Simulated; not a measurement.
# Geometry relaxation of Si$_{4}$H$_{10}$

System: Si$_{4}$H$_{10}$.
Method: RKS PBE0-D4/def2-TZVP.

Figures and captions count atoms from 1; the log counts them from 0 in places.

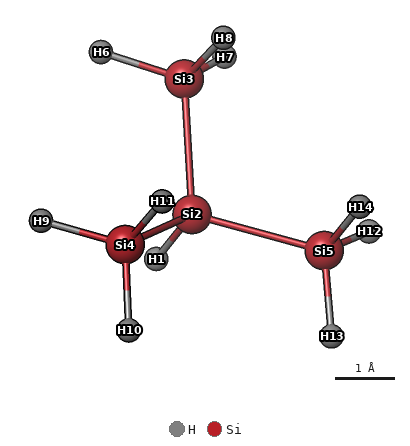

Figure 1. The starting structure (ball-and-stick view, seen at a tilt; atoms are numbered from 1 in the order of the input). Bond lengths as drawn: H–Si 1.49 Å and Si–Si 2.34 Å.

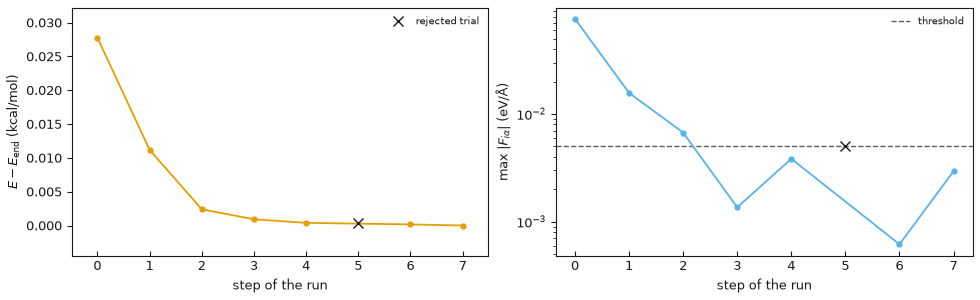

Figure 2. Progress of the relaxation, step by step (the first geometry is step 0 here and step 1 in the log).

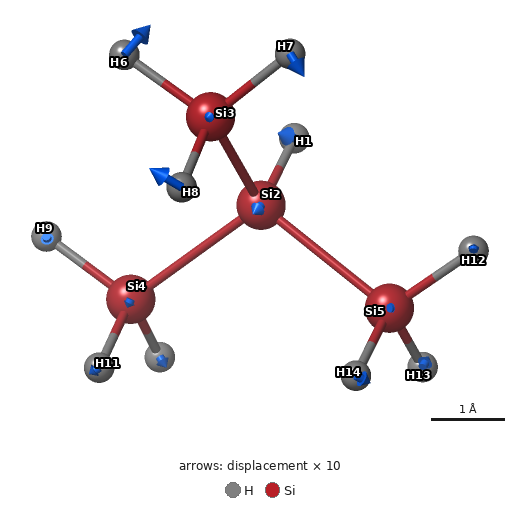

Figure 3. The starting structure with the displacements as blue arrows, magnified 10 times (ball-and-stick view, seen at a tilt). The two geometries are laid on each other by the best rigid fit. The largest move after the best rigid fit is that of H6, 0.059 Å. Largest moves by element: H 0.059 Å, Si 0.022 Å. After 7 geometry steps the energy has fallen by 0.03 kcal/mol. The largest force component goes from 0.077 to 0.0029 eV/Å. The line search rejected the trial step at point 5 (counted from 0) and went back. (Atoms are counted from 1 in the order of the input.)

The input and output of the run follow.

## The input
```yaml
crystal:
  periodic: [false, false, false]
  atoms:
    - {symbol: H, position_ang: [-0.827005, -0.747081, 1.163278]}
    - {symbol: Si, position_ang: [-0.038336, -0.923420, -0.089243]}
    - {symbol: Si, position_ang: [-0.584403, 0.735800, -1.642653]}
    - {symbol: Si, position_ang: [2.243002, -0.790562, 0.401439]}
    - {symbol: Si, position_ang: [-0.507480, -3.020278, -1.009418]}
    - {symbol: H, position_ang: [-0.217781, 2.087908, -1.139833]}
    - {symbol: H, position_ang: [-2.033096, 0.717415, -1.972478]}
    - {symbol: H, position_ang: [0.193009, 0.481835, -2.886697]}
    - {symbol: H, position_ang: [2.589871, 0.544521, 0.960510]}
    - {symbol: H, position_ang: [2.635973, -1.833677, 1.387035]}
    - {symbol: H, position_ang: [3.027695, -0.996704, -0.845899]}
    - {symbol: H, position_ang: [-1.951175, -3.137146, -1.349242]}
    - {symbol: H, position_ang: [-0.151285, -4.106153, -0.056474]}
    - {symbol: H, position_ang: [0.289391, -3.200097, -2.253059]}
basis:
  gaussian: {orbitals: def2-TZVP}
hamiltonian: {xc: pbe0, dispersion: d4}
relax: {f_tol: 0.005, max_steps: 200}
```

Command:
```bash
dft run in.yaml --threads 4 --pin off --events-out ev --progress --plain --max-ram 66560MiB --backend cuda --devices 0, --max-vram 37GiB
```

## Output
```
Functional definition: PBE0
  name "PBE0"
  cite "Adamo & Barone, J. Chem. Phys. 110, 6158 (1999) doi:10.1063/1.478522"
  cite "Perdew, Burke & Ernzerhof, Phys. Rev. Lett. 77, 3865 (1996) doi:10.1103/PhysRevLett.77.3865"
  parent pbe
  parameter a = 0.25
  parameter kappa = 0.804
  parameter beta = 0.06672455060314922
  exchange = (1 - a)*pbe_x(kappa = kappa, mu = beta*pi^2/3) + a*exact_x
  correlation = pbe_c(beta = beta)
1512 factors; their error is unknown
mean field evaluation 1: about -31659.8182 eV, gradient 1.4e1 eV
mean field evaluation 2: about -31660.4102 eV, gradient 6.2e0 eV
mean field evaluation 4: about -31660.5252 eV, gradient 4.7e-1 eV
mean field evaluation 8: about -31660.6566 eV, gradient 1.5e-1 eV
mean field -31660.65663230 eV, -1163.5076708732 hartree, gradient 2.3e-5 eV, S^2 0.000000; 0 other end points of the search recorded, 0 dependent functions left out
the calculation of the forces begins
reference -31660.65667775 eV, -1163.5076725434 hartree; 33, 33 occupied and 175, 175 virtual orbitals, 1512 factors
relax step   1: F+E_penalty+E_count = -31660.98007298 eV  Δ(F+E_penalty+E_count) = +0.000e0 eV  max|allowed force component| = 7.665e-2 eV/Å  Δτ_max = 0.0000 Å  (24 SCF iters, accepted)
these checks for a lower state are left out or cut short: starts, cluster_reference, orbital_swaps, neighbouring_geometries, increment
1512 factors; their error is unknown
mean field evaluation 16: about -31660.5261 eV, gradient 4.4e-1 eV
mean field -31660.65737152 eV, -1163.5076980389 hartree, gradient 8.4e-5 eV, S^2 0.000000; 0 other end points of the search recorded, 0 dependent functions left out
the calculation of the forces begins
reference -31660.65741695 eV, -1163.5076997084 hartree; 33, 33 occupied and 175, 175 virtual orbitals, 1512 factors
relax step   2: F+E_penalty+E_count = -31660.98079175 eV  Δ(F+E_penalty+E_count) = -7.188e-4 eV  max|allowed force component| = 1.571e-2 eV/Å  Δτ_max = 0.0133 Å  (24 SCF iters, accepted)
these checks for a lower state are left out or cut short: starts, cluster_reference, orbital_swaps, neighbouring_geometries, increment
1512 factors; their error is unknown
mean field -31660.65815448 eV, -1163.5077268124 hartree, gradient 8.6e-5 eV, S^2 0.000000; 0 other end points of the search recorded, 0 dependent functions left out
the calculation of the forces begins
reference -31660.65819995 eV, -1163.5077284833 hartree; 33, 33 occupied and 175, 175 virtual orbitals, 1512 factors
relax step   3: F+E_penalty+E_count = -31660.98117382 eV  Δ(F+E_penalty+E_count) = -3.821e-4 eV  max|allowed force component| = 6.724e-3 eV/Å  Δτ_max = 0.0266 Å  (23 SCF iters, accepted)
these checks for a lower state are left out or cut short: starts, cluster_reference, orbital_swaps, neighbouring_geometries, increment
1512 factors; their error is unknown
mean field -31660.65847073 eV, -1163.5077384343 hartree, gradient 2.5e-5 eV, S^2 0.000000; 0 other end points of the search recorded, 0 dependent functions left out
the calculation of the forces begins
reference -31660.65851622 eV, -1163.5077401061 hartree; 33, 33 occupied and 175, 175 virtual orbitals, 1512 factors
relax step   4: F+E_penalty+E_count = -31660.98123764 eV  Δ(F+E_penalty+E_count) = -6.382e-5 eV  max|allowed force component| = 1.360e-3 eV/Å  Δτ_max = 0.0110 Å  (21 SCF iters, accepted)
these checks for a lower state are left out or cut short: starts, cluster_reference, orbital_swaps, neighbouring_geometries, increment
1512 factors; their error is unknown
mean field evaluation 32: about -31660.5275 eV, gradient 3.6e-1 eV
mean field -31660.65867214 eV, -1163.5077458358 hartree, gradient 1.0e-5 eV, S^2 0.000000; 0 other end points of the search recorded, 0 dependent functions left out
the calculation of the forces begins
reference -31660.65871765 eV, -1163.5077475084 hartree; 33, 33 occupied and 175, 175 virtual orbitals, 1512 factors
relax step   5: F+E_penalty+E_count = -31660.98126133 eV  Δ(F+E_penalty+E_count) = -2.369e-5 eV  max|allowed force component| = 3.840e-3 eV/Å  Δτ_max = 0.0125 Å  (22 SCF iters, accepted)
these checks for a lower state are left out or cut short: starts, cluster_reference, orbital_swaps, neighbouring_geometries, increment
1512 factors; their error is unknown
mean field -31660.65871281 eV, -1163.5077473306 hartree, gradient 1.2e-5 eV, S^2 0.000000; 0 other end points of the search recorded, 0 dependent functions left out
the calculation of the forces begins
reference -31660.65875833 eV, -1163.5077490032 hartree; 33, 33 occupied and 175, 175 virtual orbitals, 1512 factors
relax step   6: F+E_penalty+E_count = -31660.98126110 eV  Δ(F+E_penalty+E_count) = +2.304e-7 eV  max|allowed force component| = 5.084e-3 eV/Å  Δτ_max = 0.0071 Å  (21 SCF iters, rejected (line search))
these checks for a lower state are left out or cut short: starts, cluster_reference, orbital_swaps, neighbouring_geometries, increment
1512 factors; their error is unknown
mean field -31660.65864975 eV, -1163.5077450131 hartree, gradient 8.2e-5 eV, S^2 0.000000; 0 other end points of the search recorded, 0 dependent functions left out
the calculation of the forces begins
reference -31660.65869526 eV, -1163.5077466856 hartree; 33, 33 occupied and 175, 175 virtual orbitals, 1512 factors
relax step   7: F+E_penalty+E_count = -31660.98127072 eV  Δ(F+E_penalty+E_count) = -9.397e-6 eV  max|allowed force component| = 6.172e-4 eV/Å  Δτ_max = 0.0035 Å  (18 SCF iters, accepted)
these checks for a lower state are left out or cut short: starts, cluster_reference, orbital_swaps, neighbouring_geometries, increment
1512 factors; their error is unknown
mean field -31660.65861976 eV, -1163.5077439110 hartree, gradient 1.7e-5 eV, S^2 0.000000; 0 other end points of the search recorded, 0 dependent functions left out
the calculation of the forces begins
reference -31660.65866527 eV, -1163.5077455833 hartree; 33, 33 occupied and 175, 175 virtual orbitals, 1512 factors
relax step   8: F+E_penalty+E_count = -31660.98127816 eV  Δ(F+E_penalty+E_count) = -7.436e-6 eV  max|allowed force component| = 2.945e-3 eV/Å  Δτ_max = 0.0080 Å  (21 SCF iters, accepted)
1512 factors; their error is unknown
mean field evaluation 64: about -31660.6586 eV, gradient 2.2e-2 eV
mean field -31660.65861976 eV, -1163.5077439110 hartree, gradient 1.7e-5 eV, S^2 0.000000; 1 other end points of the search recorded, 0 dependent functions left out
the calculation of the forces begins
reference -31660.65866527 eV, -1163.5077455834 hartree; 33, 33 occupied and 175, 175 virtual orbitals, 1512 factors
Total energy: -31660.98132367 eV, -1163.5196030608 hartree
Atom 0 at    -0.817735    -0.722390     1.141900 Å, force    -0.000076     0.000585     0.000961 eV/Å
Atom 1 at    -0.023500    -0.922590    -0.105695 Å, force    -0.001247    -0.002945     0.000486 eV/Å
Atom 2 at    -0.580738     0.739837    -1.651185 Å, force     0.002146     0.000813    -0.000435 eV/Å
Atom 3 at     2.254820    -0.796031     0.400430 Å, force    -0.000096     0.001832     0.000181 eV/Å
Atom 4 at    -0.512230    -3.024793    -1.002868 Å, force    -0.000480     0.000492     0.000270 eV/Å
Atom 5 at    -0.268773     2.090050    -1.109737 Å, force    -0.000225    -0.000254    -0.000762 eV/Å
Atom 6 at    -2.028360     0.682646    -1.989578 Å, force    -0.000237    -0.000554     0.000247 eV/Å
Atom 7 at     0.206777     0.533594    -2.896670 Å, force    -0.000160     0.000593     0.000759 eV/Å
Atom 8 at     2.595156     0.534599     0.972364 Å, force     0.000712    -0.000389    -0.000209 eV/Å
Atom 9 at     2.638000    -1.849580     1.378569 Å, force    -0.000639     0.000240    -0.000492 eV/Å
Atom 10 at     3.044560    -0.994093    -0.844910 Å, force    -0.000063    -0.000021    -0.000130 eV/Å
Atom 11 at    -1.957086    -3.131962    -1.341100 Å, force     0.000138    -0.000111    -0.000139 eV/Å
Atom 12 at    -0.165003    -4.103872    -0.039268 Å, force     0.000122     0.000131    -0.000330 eV/Å
Atom 13 at     0.282493    -3.223052    -2.244987 Å, force     0.000107    -0.000414    -0.000407 eV/Å
Dipole moment:    -0.016854     0.004585     0.026613 e Å
```

## Trajectory as extended XYZ (Å, eV, eV/Å), 8 frames, from step=1 to step=8
```
14
Properties=species:S:1:pos:R:3:forces:R:3 step=1 energy=-31660.98007
H    -0.8270   -0.7471    1.1633   -0.0168   0.0201   0.0161
Si   -0.0383   -0.9234   -0.0892    0.0200  -0.0154  -0.0325
Si   -0.5844    0.7358   -1.6427    0.0766   0.0180  -0.0119
Si    2.2430   -0.7906    0.4014    0.0238   0.0164   0.0180
Si   -0.5075   -3.0203   -1.0094   -0.0026  -0.0077   0.0057
H    -0.2178    2.0879   -1.1398   -0.0239  -0.0125   0.0183
H    -2.0331    0.7174   -1.9725   -0.0280  -0.0031   0.0010
H     0.1930    0.4818   -2.8867   -0.0200  -0.0065  -0.0017
H     2.5899    0.5445    0.9605   -0.0101  -0.0053  -0.0034
H     2.6360   -1.8337    1.3870   -0.0063  -0.0048  -0.0046
H     3.0277   -0.9967   -0.8459   -0.0091  -0.0040  -0.0037
H    -1.9512   -3.1371   -1.3492   -0.0016  -0.0017  -0.0013
H    -0.1513   -4.1062   -0.0565   -0.0016   0.0017  -0.0017
H     0.2894   -3.2001   -2.2531   -0.0004   0.0048   0.0019
14
Properties=species:S:1:pos:R:3:forces:R:3 step=2 energy=-31660.98079
H    -0.8268   -0.7352    1.1572   -0.0079   0.0078   0.0036
Si   -0.0347   -0.9245   -0.0926    0.0066  -0.0035  -0.0057
Si   -0.5785    0.7359   -1.6446    0.0157  -0.0055  -0.0041
Si    2.2454   -0.7896    0.4033   -0.0052  -0.0062   0.0013
Si   -0.5086   -3.0222   -1.0088    0.0005   0.0003   0.0060
H    -0.2224    2.0859   -1.1299   -0.0019  -0.0061  -0.0018
H    -2.0298    0.7133   -1.9679   -0.0114  -0.0017  -0.0001
H     0.1906    0.4831   -2.8937   -0.0053   0.0145   0.0021
H     2.5882    0.5462    0.9623   -0.0010  -0.0056  -0.0018
H     2.6351   -1.8358    1.3869    0.0038   0.0029  -0.0015
H     3.0251   -0.9972   -0.8469    0.0053   0.0021   0.0032
H    -1.9521   -3.1399   -1.3495    0.0006   0.0024   0.0005
H    -0.1524   -4.1084   -0.0564    0.0001   0.0006  -0.0016
H     0.2891   -3.1991   -2.2522   -0.0001  -0.0021  -0.0002
14
Properties=species:S:1:pos:R:3:forces:R:3 step=3 energy=-31660.98117
H    -0.8234   -0.7270    1.1458   -0.0002   0.0008   0.0001
Si   -0.0278   -0.9252   -0.1012   -0.0019   0.0017   0.0005
Si   -0.5787    0.7366   -1.6487   -0.0007   0.0038  -0.0041
Si    2.2497   -0.7929    0.4034    0.0067  -0.0002   0.0011
Si   -0.5096   -3.0244   -1.0068   -0.0012  -0.0067  -0.0029
H    -0.2368    2.0851   -1.1213   -0.0018   0.0015   0.0009
H    -2.0310    0.7016   -1.9690   -0.0016  -0.0002  -0.0009
H     0.1901    0.5083   -2.9020    0.0001   0.0011   0.0001
H     2.5877    0.5416    0.9675    0.0016   0.0012   0.0018
H     2.6358   -1.8404    1.3866    0.0014  -0.0014   0.0015
H     3.0387   -0.9958   -0.8417    0.0000  -0.0001  -0.0003
H    -1.9542   -3.1355   -1.3446   -0.0012  -0.0010   0.0002
H    -0.1569   -4.1074   -0.0498   -0.0009  -0.0008   0.0007
H     0.2848   -3.2123   -2.2508   -0.0004   0.0003   0.0012
14
Properties=species:S:1:pos:R:3:forces:R:3 step=4 energy=-31660.98124
H    -0.8213   -0.7250    1.1435    0.0005   0.0002  -0.0006
Si   -0.0259   -0.9242   -0.1035    0.0007  -0.0003  -0.0007
Si   -0.5799    0.7384   -1.6502    0.0002  -0.0007   0.0008
Si    2.2522   -0.7939    0.4031   -0.0014  -0.0002  -0.0004
Si   -0.5106   -3.0253   -1.0058    0.0004   0.0013   0.0006
H    -0.2471    2.0874   -1.1182   -0.0009   0.0003   0.0003
H    -2.0312    0.6964   -1.9745    0.0000  -0.0006  -0.0006
H     0.1935    0.5175   -2.9020    0.0003   0.0009   0.0000
H     2.5910    0.5391    0.9703    0.0003  -0.0002   0.0002
H     2.6365   -1.8436    1.3849    0.0001  -0.0003  -0.0002
H     3.0421   -0.9954   -0.8416    0.0003   0.0001   0.0001
H    -1.9553   -3.1353   -1.3435   -0.0001   0.0001   0.0001
H    -0.1596   -4.1068   -0.0463   -0.0002   0.0000   0.0003
H     0.2839   -3.2168   -2.2492   -0.0002  -0.0005   0.0002
14
Properties=species:S:1:pos:R:3:forces:R:3 step=5 energy=-31660.98126
H    -0.8185   -0.7231    1.1412    0.0005  -0.0008  -0.0009
Si   -0.0237   -0.9235   -0.1062    0.0031   0.0015  -0.0028
Si   -0.5806    0.7399   -1.6514   -0.0013  -0.0016   0.0026
Si    2.2544   -0.7950    0.4021   -0.0038  -0.0011   0.0004
Si   -0.5113   -3.0257   -1.0047   -0.0001   0.0026   0.0022
H    -0.2586    2.0894   -1.1140   -0.0007  -0.0014  -0.0003
H    -2.0307    0.6891   -1.9804    0.0018   0.0005  -0.0010
H     0.1982    0.5282   -2.9014    0.0002  -0.0003   0.0009
H     2.5936    0.5365    0.9728   -0.0001  -0.0006  -0.0004
H     2.6358   -1.8472    1.3823    0.0010   0.0005  -0.0005
H     3.0463   -0.9947   -0.8416   -0.0007   0.0001  -0.0001
H    -1.9564   -3.1337   -1.3419    0.0002  -0.0002  -0.0002
H    -0.1625   -4.1050   -0.0419   -0.0002  -0.0001  -0.0002
H     0.2826   -3.2230   -2.2476    0.0001   0.0008   0.0004
14
Properties=species:S:1:pos:R:3:forces:R:3 step=6 energy=-31660.98126 accepted=F
H    -0.8174   -0.7227    1.1399    0.0007   0.0009   0.0005
Si   -0.0225   -0.9228   -0.1074   -0.0051  -0.0040   0.0046
Si   -0.5814    0.7403   -1.6519    0.0027   0.0012  -0.0001
Si    2.2553   -0.7961    0.4018   -0.0007   0.0028  -0.0033
Si   -0.5120   -3.0254   -1.0033    0.0020   0.0021  -0.0020
H    -0.2652    2.0899   -1.1113   -0.0006  -0.0011  -0.0010
H    -2.0303    0.6859   -1.9857    0.0024  -0.0015   0.0013
H     0.2018    0.5328   -2.8999   -0.0001   0.0004   0.0006
H     2.5946    0.5349    0.9734    0.0007  -0.0003   0.0001
H     2.6378   -1.8491    1.3809   -0.0021   0.0001  -0.0007
H     3.0466   -0.9945   -0.8425    0.0005  -0.0001   0.0001
H    -1.9570   -3.1328   -1.3411    0.0001   0.0004   0.0002
H    -0.1643   -4.1045   -0.0399    0.0000   0.0006   0.0002
H     0.2823   -3.2236   -2.2457   -0.0004  -0.0015  -0.0005
14
Properties=species:S:1:pos:R:3:forces:R:3 step=7 energy=-31660.98127
H    -0.8182   -0.7230    1.1413    0.0000  -0.0001   0.0000
Si   -0.0236   -0.9233   -0.1061   -0.0001   0.0003   0.0006
Si   -0.5807    0.7398   -1.6512    0.0002  -0.0001   0.0001
Si    2.2544   -0.7953    0.4017   -0.0004  -0.0002  -0.0004
Si   -0.5117   -3.0254   -1.0041    0.0003   0.0006   0.0001
H    -0.2617    2.0896   -1.1128   -0.0004  -0.0006   0.0001
H    -2.0300    0.6873   -1.9833    0.0006  -0.0003  -0.0003
H     0.2008    0.5297   -2.8998    0.0003  -0.0001   0.0005
H     2.5941    0.5359    0.9726   -0.0003  -0.0001  -0.0002
H     2.6367   -1.8478    1.3812    0.0000   0.0000  -0.0002
H     3.0455   -0.9945   -0.8426   -0.0002   0.0000  -0.0003
H    -1.9566   -3.1332   -1.3417    0.0000   0.0002   0.0000
H    -0.1633   -4.1047   -0.0412    0.0000   0.0001   0.0000
H     0.2826   -3.2227   -2.2467    0.0000   0.0001   0.0000
14
Properties=species:S:1:pos:R:3:forces:R:3 step=8 energy=-31660.98128
H    -0.8177   -0.7224    1.1419   -0.0001   0.0006   0.0010
Si   -0.0235   -0.9226   -0.1057   -0.0012  -0.0029   0.0005
Si   -0.5807    0.7398   -1.6512    0.0021   0.0008  -0.0004
Si    2.2548   -0.7960    0.4004   -0.0001   0.0018   0.0002
Si   -0.5122   -3.0248   -1.0029   -0.0005   0.0005   0.0003
H    -0.2688    2.0901   -1.1097   -0.0002  -0.0003  -0.0008
H    -2.0284    0.6826   -1.9896   -0.0002  -0.0006   0.0002
H     0.2068    0.5336   -2.8967   -0.0002   0.0006   0.0008
H     2.5952    0.5346    0.9724    0.0007  -0.0004  -0.0002
H     2.6380   -1.8496    1.3786   -0.0006   0.0002  -0.0005
H     3.0446   -0.9941   -0.8449   -0.0001   0.0000  -0.0001
H    -1.9571   -3.1320   -1.3411    0.0001  -0.0001  -0.0001
H    -0.1650   -4.1039   -0.0393    0.0001   0.0001  -0.0003
H     0.2825   -3.2231   -2.2450    0.0001  -0.0004  -0.0004
```

## Summary

```tsv
quantity	value
outcome	converged
total energy	−31660.9813 eV
mean-field energy	−31660.6587 eV
dispersion energy	−0.3227 eV
SCF solution under orbital rotations	stable
largest force (length of the vector) at the end	0.003 eV/Å
dipole moment	0.15 D
hardware	4 CPU threads and a GPU, shared host
wall time	19 s (CPU time 24 s)
peak memory	1.2 GiB
```

Hardware: one NVIDIA H100 GPU, with 4 threads of AMD EPYC 7R13. The machine and GPU were shared, and the program was a development build.
